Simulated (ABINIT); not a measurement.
Two runs on Ca2Pb (Fm-3m).

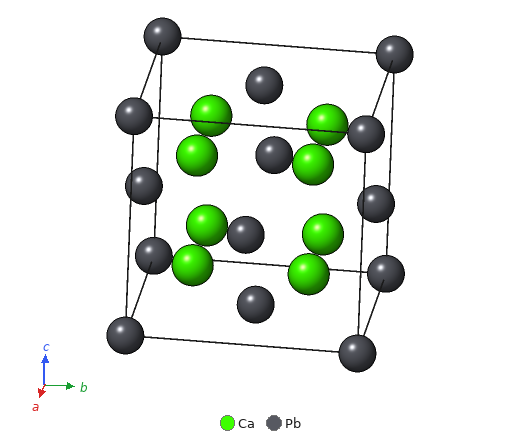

The structure (calcium green, lead dark grey). Some periodic images of atoms are drawn too.

```cif
data_structure
_symmetry_space_group_name_H-M 'P 1'
_symmetry_Int_Tables_number 1
_cell_length_a 5.3762
_cell_length_b 5.3762
_cell_length_c 5.3762
_cell_angle_alpha 60.000
_cell_angle_beta 60.000
_cell_angle_gamma 60.000
_cell_volume 109.88
loop_
_atom_site_label
_atom_site_type_symbol
_atom_site_fract_x
_atom_site_fract_y
_atom_site_fract_z
_atom_site_occupancy
Ca1 Ca 0.75000 0.75000 0.75000 1
Ca2 Ca 0.25000 0.25000 0.25000 1
Pb3 Pb 0.00000 0.00000 0.00000 1
```

The cell and positions are those that the Materials Project relaxed with its own functionals (PBE, PBE+U or r2SCAN), kept fixed. Spin-orbit coupling is left out unless a run names it.

The first (ABINIT, G0W0 on LDA, norm-conserving files, 2×2×2 mesh, 99 bands, screening to 122.5 eV, Godby-Needs plasmon pole) moved the gap on the mesh from 0.67 eV to 1.22 eV.

Question: What gap does the second give (ABINIT, one-shot COHSEX on LDA, norm-conserving files, 2×2×2 mesh, 99 bands, screening to 122.5 eV, static)?

1.64 eV, that is +0.42 eV from the first. The static limit lacks the factor Z and usually overshoots.

The 2×2×2 mesh is coarse for this cell, which bears on the long-range parts of exchange and screening.

Where an edge is built on 6p states of lead, bismuth or thallium, scalar-relativistic gaps usually stand too wide, by a few tenths to over one eV.

Wall times in the study that this comes from, which may hold more runs than are used here (ABINIT, LDA, Ca2Pb, 3 atoms, k-mesh 2×2×2, cutoff 30 Ha), all on 1 thread of Intel Xeon Platinum 8375C at 2.90GHz (Ice Lake), shared host:

| run | bands | screening cutoff | frequencies | wall time |
| --- | --- | --- | --- | --- |
| states at fixed density | 107 | – | – | 82 s |
| screening | 99 | 4.5 Ha | plasmon pole | 29 s |
| G0W0 self-energy | 99 | 4.5 Ha | plasmon pole | 30 s |
| one-shot COHSEX self-energy | 99 | 4.5 Ha | – | 6.3 s |

Each time is that of one step. Some steps read the files of earlier runs, which need not all be listed here.

[Paths, hosts, dates, memory and timing lines, banners, echoed tables and standing remarks are left out of the program output.]

[Logs are printed without paths, hosts, clocks, repeated set-up lines and the standing remarks that a program may print on its own settings, such as how far it seeks lower states.]

[Runs of the session that timed out or met a known fault of the program may be left out.]

[Hosts, paths, dates, database ids (printed as entryN), source tags and the programs' standing remarks are cut or masked in the printed files.]

[G0W0 gaps are taken among the corrected bands and points alone; a level outside them can change the order at an edge.]

[Where the unnamed code stands beside ABINIT at settings called matched, ABINIT's density can come from a denser mesh and the files from another edition; pairs whose starting gaps differed by over 0.03 eV were left out, so agreement reads better than it is.]
